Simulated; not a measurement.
**C2H3BFN: trial inputs and their diagnosis**

3 inputs were typed for C2H3BFN. Each is run as it stands; the log then has to tell whether the result can be used.

The runs use an electronic-structure code, Gaussian basis; the settings change from run to run.

## Step 1: The molecule

An earlier PBE0-D4 in a triple-zeta def2 set relaxation fixed the geometry.

SMILES `F/C=C1/BN1`, 8 atoms, charge 0, spin multiplicity 1.

Atoms are counted from 1 here; the program's logs count them from 0.

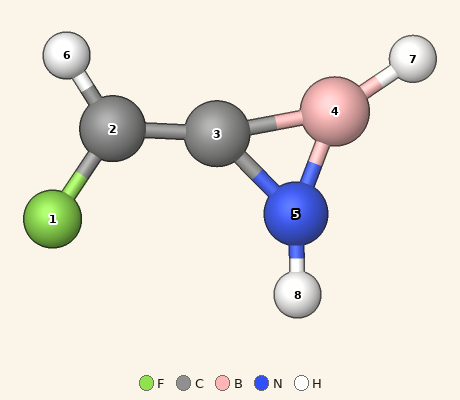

The geometry (fluorine green, carbon grey, boron pink, nitrogen blue, hydrogen white); atoms are numbered from 1 in the order of the file.

## Step 2: Try 1

Input file in.yaml:

```yaml
crystal:
  periodic: [false, false, false]
  atoms:
    - {symbol: F, position_ang: [-0.515213, 0.518096, 2.179691]}
    - {symbol: C, position_ang: [0.099669, 0.869001, 1.071145]}
    - {symbol: C, position_ang: [0.181663, 0.154129, -0.000068]}
    - {symbol: B, position_ang: [0.368468, -0.408124, -1.414621]}
    - {symbol: N, position_ang: [-0.481316, -1.003331, -0.492234]}
    - {symbol: H, position_ang: [0.745334, 1.815261, 1.251414]}
    - {symbol: H, position_ang: [0.752823, -0.429587, -2.484198]}
    - {symbol: H, position_ang: [-1.104988, -1.706795, -0.138419]}
basis:
  gaussian: {orbitals: def2-TZVP, final_grid: {core_spheres: 8, valence_spheres: 7, degree: 23}, point_charges: [{charge: -1.00, position_ang: [3.553, 0.188, 0.102]}]}
total_charge: 1
magnetization: {spin_polarized: true, initial_magnetization: 1}
hamiltonian: {xc: {name: B3LYP5}}
scf: {lower_state_search: off}
kpoints: {mp_grid: {grid: [2, 2, 2]}}
```

Run with:

```
dft run in.yaml --threads 2 --pin off --events-out ev --progress --plain --max-ram 4352MiB
```

The program printed:

```text
Error: invalid value for `basis.gaussian`: such a run doesn't read kpoints; remove what it names
```

Wall time 0.05 s (2 threads of Intel Xeon Platinum 8488C, shared host).

What is wrong: Refused before any calculation. The input holds a key that doesn't belong there. It also asks for charge 1 and multiplicity 2, another species or state than the molecule above. Its coordinates are also moved off the relaxed structure. Cure: remove the key, or spell it as the input reference has it, and remove the point charge, and set charge and spin to those of the species named.

## Step 3: Try 2

Input file in.yaml:

```yaml
crystal:
  periodic: [false, false, false]
  atoms:
    - {symbol: F, position_ang: [-0.561213, 0.503889, 2.172248]}
    - {symbol: C, position_ang: [0.157150, 0.894293, 1.091189]}
    - {symbol: C, position_ang: [0.150643, 0.191133, -0.019534]}
    - {symbol: B, position_ang: [0.359576, -0.364754, -1.406556]}
    - {symbol: N, position_ang: [-0.444788, -0.991758, -0.499845]}
    - {symbol: H, position_ang: [0.709121, 1.809147, 1.245667]}
    - {symbol: H, position_ang: [-1.069273, -1.638740, -0.084587]}
    - {symbol: H, position_ang: [-1.069273, -1.688740, -0.134587]}
basis:
  gaussian: {orbitals: "6-31G*"}
hamiltonian: {xc: {name: revPBE0}, dispersion: d3bj}
output: {forces: true}
```

Launched as before.

The program printed:

```text
Functional definition: revPBE0
  name "revPBE0"
  cite "Zhang & Yang, Phys. Rev. Lett. 80, 890 (1998) doi:10.1103/PhysRevLett.80.890"
  cite "Adamo & Barone, J. Chem. Phys. 110, 6158 (1999) doi:10.1063/1.478522"
  cite "Perdew, Burke & Ernzerhof, Phys. Rev. Lett. 77, 3865 (1996) doi:10.1103/PhysRevLett.77.3865"
  parameter a = 0.25
  parameter kappa = 1.245
  parameter beta = 0.06672455060314922
  exchange = (1 - a)*pbe_x(kappa = kappa, mu = beta*pi^2/3) + a*exact_x
  correlation = pbe_c(beta = beta)
786 factors; integrals over basis functions are off by at most 7.3e-4 eV
mean field evaluation 1: about -6823.7658 eV, gradient 4.0e1 eV
mean field evaluation 2: about -6816.6866 eV, gradient 6.8e1 eV
mean field evaluation 4: about -6827.5046 eV, gradient 6.2e0 eV
mean field evaluation 8: about -6828.1217 eV, gradient 1.7e0 eV
mean field evaluation 16: about -6828.1302 eV, gradient 5.2e-4 eV
mean field -6828.13022745 eV, -250.9291575860 hartree, gradient 7.5e-5 eV, S^2 0.000000; 0 other end points of the search recorded, 0 dependent functions left out
the calculation of the forces begins
reference -6828.13024783 eV, -250.9291583347 hartree; 18, 18 occupied and 63, 63 virtual orbitals, 786 factors
Total energy: -6828.46108390 eV, -250.9413163361 hartree
Atom 0 at    -0.561213     0.503889     2.172248 Å, force     0.038595    -0.046303    -0.175874 eV/Å
Atom 1 at     0.157150     0.894293     1.091189 Å, force     0.039009     0.259887     0.353070 eV/Å
Atom 2 at     0.150643     0.191133    -0.019534 Å, force    -1.876308    -1.651713     1.866854 eV/Å
Atom 3 at     0.359576    -0.364754    -1.406556 Å, force     2.291019    -0.225343    -5.862020 eV/Å
Atom 4 at    -0.444788    -0.991758    -0.499845 Å, force     8.201585    11.857045    -0.287338 eV/Å
Atom 5 at     0.709121     1.809147     1.245667 Å, force     0.079443     0.073609    -0.076932 eV/Å
Atom 6 at    -1.069273    -1.638740    -0.084587 Å, force    -3.839124  2015.088368  2020.565431 eV/Å
Atom 7 at    -1.069273    -1.688740    -0.134587 Å, force    -4.934219 -2025.355550 -2016.383191 eV/Å
Dipole moment:    -0.489390    -0.321583     0.637835 e Å
```

Wall time 1.3 s (2 threads of Intel Xeon Platinum 8488C, shared host).

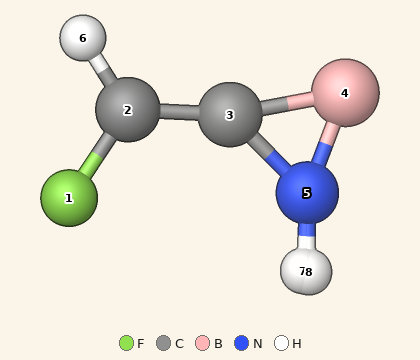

The geometry of this input.

**Diagnosis.** It ended without an error, which proves nothing about the input. One atom was put on top of another. The shortest distance is 0.07 Å (H7–H8), against 1.00 Å in the relaxed molecule. Its energy is no property of the relaxed molecule. Fix: restore the atom's position.

## Step 4: Try 3

Input file in.yaml:

```yaml
crystal:
  periodic: [false, false, false]
  atoms:
    - {symbol: F, position_ang: [-0.561213, 0.503889, 2.172248]}
    - {symbol: C, position_ang: [0.157150, 0.894293, 1.091189]}
    - {symbol: C, position_ang: [0.150643, 0.191133, -0.019534]}
    - {symbol: B, position_ang: [0.359576, -0.364754, -1.406556]}
    - {symbol: N, position_ang: [-0.444788, -0.991758, -0.499845]}
    - {symbol: H, position_ang: [0.709121, 1.809147, 1.245667]}
    - {symbol: H, position_ang: [0.790784, -0.410309, -2.504382]}
    - {symbol: H, position_ang: [-1.069273, -1.688740, -0.134587]}
basis:
  gaussian: {orbitals: def2-SVPD, fitting: {mean_field: cc-pVTZ-jkfit}}
magnetization: {spin_polarized: true, initial_magnetization: 1}
hamiltonian: {xc: {name: r2SCAN50}, dispersion: d4}
accuracy: high
```

The command is unchanged.

The program printed:

```text
Error: a molecule whose nuclei and cores have a total charge of 36 cannot have a net charge of 0 together with 1 unpaired electrons
```

Run time: 0.05 s. Hardware: 2 threads of Intel Xeon Platinum 8488C, shared host.

**Diagnosis.** Refused before any calculation. The number of unpaired electrons doesn't fit the electron count. To mend it, make charge and initial_magnetization agree: an even electron count takes an even number of unpaired electrons.

## Step 5: Summary

```csv
try,level,ended,cause,time
1,B3LYP5/def2-TZVP,refused,the input holds a key that doesn't belong there,0.05 s
2,revPBE0/6-31G*,converged,one atom was put on top of another,1.3 s
3,r2SCAN50/def2-SVPD,refused,the number of unpaired electrons doesn't fit the electron count,0.05 s
```

2 refused, 1 converged. A refusal costs next to no computing time. The dangerous case is the input that converges on a wrong geometry, charge, spin, basis or grid: often only a look at the input shows it.
